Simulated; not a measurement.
Single-point calculation, with input and output: HgS

- system: HgS (6 atoms in the cell)
- method: DFT, r2SCAN, PAW with the program's default frozen-core files, scalar-relativistic; levels and slopes on a fine mesh, independent-particle optical spectra, no spin polarisation

The structure derives from an entry of the Crystallography Open Database. It belongs to a series of runs on one base structure; here: PAW files in place of LAPW. Figures and captions count atoms from 1; the log counts them from 0 in places.

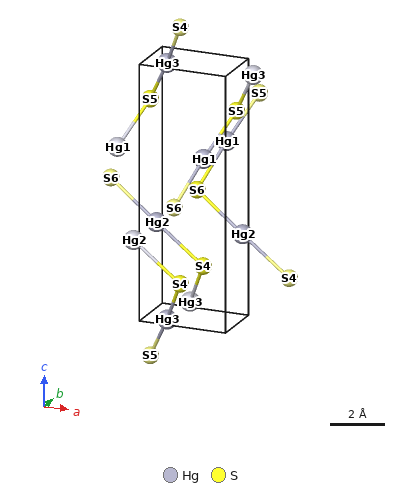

**Figure 1.** The structure as given in the input (ball-and-stick view of the cell of the calculation, seen slightly off an axis; neighbours outside the cell are drawn fainter; atoms are numbered from 1 in the order of the input). An atom can appear more than once, as a periodic image. Near neighbours in the periodic cell (some may lie outside the picture): Hg has 2 S at 2.37 Å; S has 2 Hg at 2.37 Å.

The input
```yaml
crystal:
  lattice:
    - [4.26676262089, 0.0, 0.0]
    - [-2.13338131044, 3.69512482161, 0.0]
    - [0.0, 0.0, 9.63753998479]
  atoms:
    - { symbol: Hg, position: [0.745381576559, 0.0, 0.666666666667] }
    - { symbol: Hg, position: [0.0, 0.745381576559, 0.333333333333] }
    - { symbol: Hg, position: [0.254618423441, 0.254618423441, 0.0] }
    - { symbol: S, position: [0.471981829323, 0.0, 0.166666666667] }
    - { symbol: S, position: [0.0, 0.471981829323, 0.833333333333] }
    - { symbol: S, position: [0.528018170677, 0.528018170677, 0.5] }
kpoints:
  mp_grid: { grid: [6, 6, 2] }
scf:
  occupations: { method: fixed }
hamiltonian:
  xc: r2scan
  pseudopotentials: { kind: paw }
output:
  forces: true
  stress: true
  eigenvalues: true
  eigenstates:
    nscf_kmesh: { grid: [8, 8, 4] }
    de_dk: true
    e_range: [-9, 11.91686163328]
  optics:
    e_range: [0, 30]
    de: 0.2
    sigma: 0.2
    bands: { spectra_wanted_up_to: 30 }
    nscf_kmesh: { grid: [8, 8, 4] }
checkpoint:
  write: ck
  write_wavefunctions: false
```

Launched with:
```bash
dft run input.yaml --threads 2 --pin off --max-ram 6144MiB --backend cpu --events-out ev --progress --plain --runs-dir out
```

Output
```
Engine: dft, aarch64-unknown-linux-gnu
Pseudopotentials: kind: paw
Pseudopotential: Hg, paw, valence charge 20, recommended cutoff 500 eV (meta_gga), Hg.paw
Pseudopotential: S, paw, valence charge 6, recommended cutoff 500 eV (meta_gga), S.paw
Functional definition: r2SCAN
  parameter k0 = 0.174
  parameter k1 = 0.065
  parameter a1 = 4.9479
  exchange = r2scan_x(k0 = k0, k1 = k1, a1 = a1)
  correlation = r2scan_c
Crystal: 6 atoms, lattice volume = 151.948 Å³
Basis set: ecut = 500 eV, 3845 PW (Γ), exchange–correlation on 128×128×288 points (64 copies of the dense FFT grid, shifted against one another)
Bands: 47, of which v1, the nominal top of the filled ones, is band 39 counted from 1 (38 counted from 0)
Symmetry: 6 space group operations
Space group: P3221 (ITA 154), of the structure as read, at distance tolerance 5.3e-5 Å
k-points: 14 of 72 (time reversal used)
Non-local potential: Hg, projectors of the file, l = 0: 3, l = 1: 2, l = 2: 2, l = 3: 1
Non-local potential: S, projectors of the file, l = 0: 2, l = 1: 2, l = 2: 2
PAW form: soft (Blöchl's): semilocal exchange-correlation on the pseudo side does not see the compensation charge
PAW frozen core: Hg, regenerated for the run's functional (the file was generated under x = pbe(κ = 0.804, μ = 0.2195149727645171), c = pbe(β = 0.06672455060314922))
PAW frozen core: S, regenerated for the run's functional (the file was generated under x = pbe(κ = 0.804, μ = 0.2195149727645171), c = pbe(β = 0.06672455060314922))
PAW one-centre angular grid: Hg, 590 points (default); XC on 160 Gauss nodes
PAW one-centre angular grid: S, 302 points (default); XC on 160 Gauss nodes
Initial density: superposition of atomic densities (neutral atoms: chi_scale 0, normalization atom), corrected by the library's trained network
Initial wavefunctions: pseudopotential atomic-orbital guess
Functional: x = r2scan, c = r2scan; τ floored in thin density (d = 2e-4 eV/Å³)
SCF iter   1: F=—  HF=-44202.340309 eV  |F-HF|=—  |Δ(HF+E_count)|=         —  Δρ=7.53e-3  dr2=5.62e-2  dr2_τ=8.47e-2  ethr=1.77e-3  ⟨swp⟩=5.0  Hψ=2283  notcnv=0  defer=78
preconditioner: auto → Resta (q_TF=auto, 2.441 Å⁻¹)  ε∞=5.2  [insulator: Δε(μ)=1.913 eV  Ē_g=10.790 eV  n_scr=36 (ndim 8)  ℏωp=22.1 eV  f_vac=0.047  ε∞_Penn≈5.2]
SCF iter   2: F=—  HF=-44202.349721 eV  |F-HF|=—  |Δ(HF+E_count)|=   9.41e-3  Δρ=3.72e-3  dr2=9.14e-3  dr2_τ=2.28e-3  ethr=7.21e-5  ⟨swp⟩=3.0  Hψ=1185  notcnv=0  defer=81
SCF iter   3: F=—  HF=-44202.350978 eV  |F-HF|=—  |Δ(HF+E_count)|=   1.26e-3  Δρ=1.13e-3  dr2=1.10e-3  dr2_τ=5.59e-5  ethr=1.17e-5  ⟨swp⟩=2.9  Hψ=999  notcnv=0  defer=81
SCF iter   4: F=—  HF=-44202.351245 eV  |F-HF|=—  |Δ(HF+E_count)|=   2.67e-4  Δρ=1.46e-4  dr2=2.05e-5  dr2_τ=5.15e-6  ethr=1.42e-6  ⟨swp⟩=2.1  Hψ=757  notcnv=0  defer=81
SCF iter   5: F=—  HF=-44202.351267 eV  |F-HF|=—  |Δ(HF+E_count)|=   2.11e-5  Δρ=4.24e-5  dr2=2.62e-6  dr2_τ=2.87e-7  ethr=2.63e-8  ⟨swp⟩=2.0  Hψ=991  notcnv=0  defer=66
SCF iter   6: F=—  HF=-44202.351460 eV  |F-HF|=—  |Δ(HF+E_count)|=   1.94e-4  Δρ=7.26e-6  dr2=7.57e-8  dr2_τ=5.90e-9  ethr=3.36e-9  ⟨swp⟩=2.0  Hψ=993  notcnv=0  defer=46
SCF iter   7: F=—  HF=-44202.351460 eV  |F-HF|=—  |Δ(HF+E_count)|=   8.02e-8  Δρ=1.79e-6  dr2=5.29e-9  dr2_τ=3.78e-10  ethr=9.70e-11  ⟨swp⟩=2.0  Hψ=993  notcnv=0  defer=46
SCF iter   8: F=—  HF=-44202.351460 eV  |F-HF|=—  |Δ(HF+E_count)|=   2.34e-9  Δρ=3.28e-7  dr2=1.63e-10  dr2_τ=1.53e-11  ethr=6.78e-12  ⟨swp⟩=2.3  Hψ=913  notcnv=0  defer=46
SCF iter   9: F=-44202.351460 eV  HF=-44202.351460 eV  |F-HF|=0.00e0  |Δ(HF+E_count)|=  1.31e-10  Δρ=6.59e-8  dr2=8.74e-12  dr2_τ=6.78e-13  ethr=1.00e-12  ⟨swp⟩=12.8  Hψ=3991  notcnv=0
SCF 1 converged in 9 iterations: F = -44202.351460 eV  dr2 = 8.74e-12
  greatest PAW one-centre occupation: 1.001 electrons in one spin orbital (limit 2), on the Hg atom at site 1 (counted from 0), in its partial waves of l = 0
NSCF: frozen V_eff on 35 k-points
Optics k sum: 0 of 35 k-points
Optics k sum: 2 of 35 k-points
Optics k sum: 4 of 35 k-points
Optics k sum: 6 of 35 k-points
Optics k sum: 7 of 35 k-points
Optics k sum: 9 of 35 k-points
Optics k sum: 11 of 35 k-points
Optics k sum: 13 of 35 k-points
Optics k sum: 14 of 35 k-points
Optics k sum: 16 of 35 k-points
Optics k sum: 18 of 35 k-points
Optics k sum: 20 of 35 k-points
Optics k sum: 21 of 35 k-points
Optics k sum: 23 of 35 k-points
Optics k sum: 25 of 35 k-points
Optics k sum: 27 of 35 k-points
Optics k sum: 28 of 35 k-points
Optics k sum: 30 of 35 k-points
Optics k sum: 32 of 35 k-points
Optics k sum: 34 of 35 k-points
Optics k sum: 35 of 35 k-points
Optics k sum: 0 of 35 k-points
Optics k sum: 2 of 35 k-points
Optics k sum: 4 of 35 k-points
Optics k sum: 6 of 35 k-points
Optics k sum: 7 of 35 k-points
Optics k sum: 9 of 35 k-points
Optics k sum: 11 of 35 k-points
Optics k sum: 13 of 35 k-points
Optics k sum: 14 of 35 k-points
Optics k sum: 16 of 35 k-points
Optics k sum: 18 of 35 k-points
Optics k sum: 20 of 35 k-points
Optics k sum: 21 of 35 k-points
Optics k sum: 23 of 35 k-points
Optics k sum: 25 of 35 k-points
Optics k sum: 27 of 35 k-points
Optics k sum: 28 of 35 k-points
Optics k sum: 30 of 35 k-points
Optics k sum: 32 of 35 k-points
Optics k sum: 34 of 35 k-points
Optics k sum: 35 of 35 k-points
NSCF: frozen V_eff on 1 k-points
NSCF: frozen V_eff on 1 k-points
NSCF: frozen V_eff on 35 k-points
output.optics: what the bands over the 157 summed would add to eps1, eps2 and the energy-loss function is held between a lower and an upper bound (5 Lanczos steps). eps1, eps2 and their loss function (loss_summed_bands) are given on every row as the summed bands alone make them. Along an axis, on a row where the two bounds hold the loss function to about 1 % of the greater of itself and 0.5 % of |1/eps|, its cell (loss_completed) is given, with the completed eps1 and eps2 that it is formed of (a cell that is left empty reads nan in the table and null in the record). The two bounds hold it so along every axis on all 151 rows up to 30.000 eV. The run works to bound the rows up to 30.000 eV and no higher ones: a peak of the loss function over that energy may be left empty with no warning. To have the run work for it, set output.optics.bands.spectra_wanted_up_to to a higher energy. perfect_screening_sum, loss_f_sum_n_eff and, beside carriers, perfect_screening_limit are those of loss_summed_bands: over the bounded function the two sums would run over rows that are not all bounded, and lack what the bands left out lay past the top of the energy grid. Bounded is said of the bands left out alone, which are those that the basis at basis.ecutwfc holds: it says nothing of that cutoff, of the k-point mesh, of what the sum inside its cells errs by (eps2_relative_error), of the factors of all_electron_strengths, nor of how far the SCF is converged. The bands left out are taken at the k-points, and what their mean over the points' cells stands off that by is in neither bound: the run's estimate of it, which the test of a row counts in, is 0.02 % of |eps| at the most among the values given; where the mean stood off by over 0.5 % the points' spread read 0.1 to 3 times that
SCF converged after 9 iterations
Free energy (F): -44202.351460 eV
Harris-Foulkes:  -44202.351460 eV  (|F-HF|=0.00e0)
Internal energy: -44202.351460 eV  (E = F + TS)
E sigma→0 (E₀):  -44202.351460 eV
Fermi energy:    7.441863 eV
--- Per-component energies (eV) ---
  E_band       = -1577.339520
  E_kinetic    = 2126.714037
  E_local      = -10185.387513  (includes V_loc(G=0)·N_el)
  E_nonlocal   = 307.956779
  E_hartree    = 4322.234776
  E_xc         = -897.154001
  E_vxc        = -1149.327847  (∫ρ·V_xc dr)
  E_paw        = -31742.121237  (= ΣΔE_a)
  E_vpaw       = -1395.235929  (= ΣTr[D̂ρ^β])
  E_aug_tail   = 0.001139  (compensation charges beyond the density's cutoff)
  E_vtau       = 73.470348  (kinetic-family band-sum trace: ∫τ·v_τ [+ j·A + Jᵃ·Aᵃ] dr)
  E_ewald      = -8133.819358
  E_core_change = -0.776083  (= ΣΔE_core)
  E_smearing   = -0.000000  (= −TS)
  E_closure    = 0.000000  (closes the sum)
  Σ components = -44202.351460   (vs F -44202.351460, Δ=0.00e0)
--- Forces (eV/Å), atoms counted from 1 ---
  atom   1  Hg     0.00064701    -0.00000000     0.00000000
  atom   2  Hg    -0.00032351     0.00056033     0.00000000
  atom   3  Hg    -0.00032351    -0.00056033    -0.00000000
  atom   4  S     -0.00157272     0.00000000     0.00000000
  atom   5  S      0.00078636    -0.00136202    -0.00000000
  atom   6  S      0.00078636     0.00136202     0.00000000
  max |Σ_I F_I| component: 4.63e-17 eV/Å
--- Stress (GPa, compression-positive) ---
        0.020415       0.000000      -0.000000
        0.000000       0.020415      -0.000000
       -0.000000      -0.000000       0.036818
  P = ⅓ Tr σ = 0.0259 GPa (0.259 kbar)
--- Band table (eV; the first three rows and the last of 14) ---
  k-point 0: bands = ["-108.9255", "-108.9255", "-108.9255", "-56.9017", "-56.9017", "-56.9001", "-56.7076", "-56.7072", "-56.7072", "-56.6894", "-56.6894", "-56.6889", "-6.0415", "-5.0987", "-5.0987", "0.1693", "0.1693", "0.6457", "0.7064", "0.7064", "0.9547", "1.0993", "1.1954", "1.1954", "1.3843", "1.3843", "1.4422", "1.4422", "1.5146", "1.5384", "3.5384", "3.5384", "5.7542", "6.0451", "6.1220", "6.1220", "7.2261", "7.4365", "7.4365", "9.3893", "11.2917", "11.2917", "12.7050", "12.7050", "13.5355", "14.5481", "14.5481"]
  k-point 1: bands = ["-108.9255", "-108.9255", "-108.9255", "-56.9022", "-56.9006", "-56.9006", "-56.7075", "-56.7075", "-56.7071", "-56.6895", "-56.6891", "-56.6891", "-5.7704", "-5.7704", "-4.6456", "-0.3952", "0.5267", "0.5267", "0.8920", "0.9781", "0.9781", "0.9786", "1.1430", "1.1430", "1.3767", "1.3951", "1.4591", "1.4591", "1.5200", "1.5200", "3.4413", "4.4111", "4.4111", "6.1103", "6.2667", "6.2667", "7.3574", "7.4419", "7.4419", "10.2692", "10.2692", "10.9999", "12.6059", "13.7844", "13.7844", "14.4916", "14.4916"]
  k-point 2: bands = ["-108.9255", "-108.9255", "-108.9255", "-56.9017", "-56.9017", "-56.9001", "-56.7076", "-56.7073", "-56.7073", "-56.6894", "-56.6894", "-56.6889", "-5.9371", "-5.0908", "-5.0578", "0.1312", "0.1586", "0.6851", "0.7529", "0.8223", "0.9686", "1.1501", "1.2200", "1.2245", "1.3772", "1.3917", "1.4239", "1.4649", "1.5215", "1.5613", "3.5744", "3.6523", "4.8748", "5.5578", "6.0492", "6.3921", "6.8200", "7.1228", "7.3472", "9.8514", "11.4126", "11.7283", "12.1841", "12.7265", "13.5336", "14.2204", "14.5594"]
  k-point 13: bands = ["-108.9255", "-108.9255", "-108.9255", "-56.9023", "-56.9008", "-56.9008", "-56.7077", "-56.7077", "-56.7074", "-56.6895", "-56.6892", "-56.6892", "-5.3600", "-5.3600", "-4.7891", "-0.2417", "0.7115", "0.7115", "0.9389", "1.0736", "1.0736", "1.1417", "1.2336", "1.2336", "1.4511", "1.4800", "1.5192", "1.5192", "1.6439", "1.6439", "3.6421", "3.6904", "3.6904", "5.1399", "5.1399", "5.5215", "5.8345", "5.8345", "6.9135", "10.6480", "11.2964", "11.2964", "12.7895", "12.7895", "13.1534", "14.1969", "14.8962"]
--- Fermi surface from the table of eigenstates not read: on its mesh, or on one of the eight of every second point, the electrons fill whole bands (an insulator's do; a metal wants a denser output.eigenstates.nscf_kmesh) ---
```

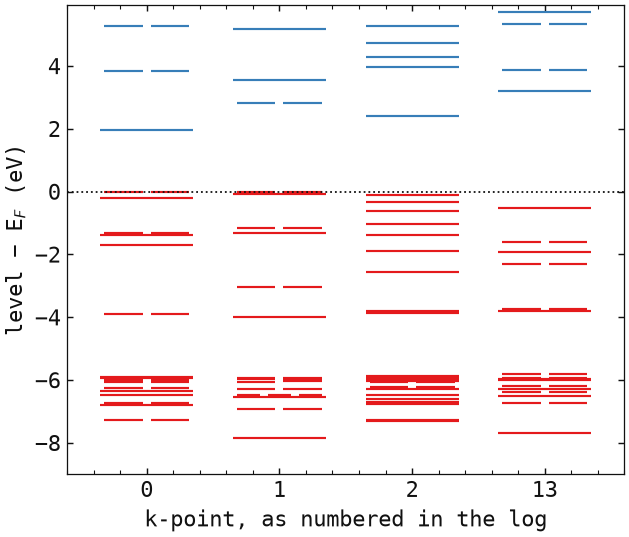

**Figure 2.** Kohn–Sham levels near the Fermi level (dotted) at the few k-points that the log prints; levels within 0.02 eV of each other stand side by side. Among these points the highest filled and lowest empty levels are 1.95 eV apart, which is the gap on the mesh.

Key numbers

- outcome: converged
- space group (tolerance 0.01 Å): P3₂21 (154)
- electrons treated: 78
- free energy: −44202.3515 eV
- Fermi energy: 7.442 eV
- gap on the k-point mesh: 1.95 eV
- pressure: 0.03 GPa
- largest force (length of the vector): 0.002 eV/Å
- hardware: 2 threads of Arm Neoverse V1, 24 GiB of memory available, shared host
- wall time: 14 min (CPU time 21 min)
- peak memory: 2.1 GiB

Notes

Spin–orbit coupling is left out, which matters for Hg.
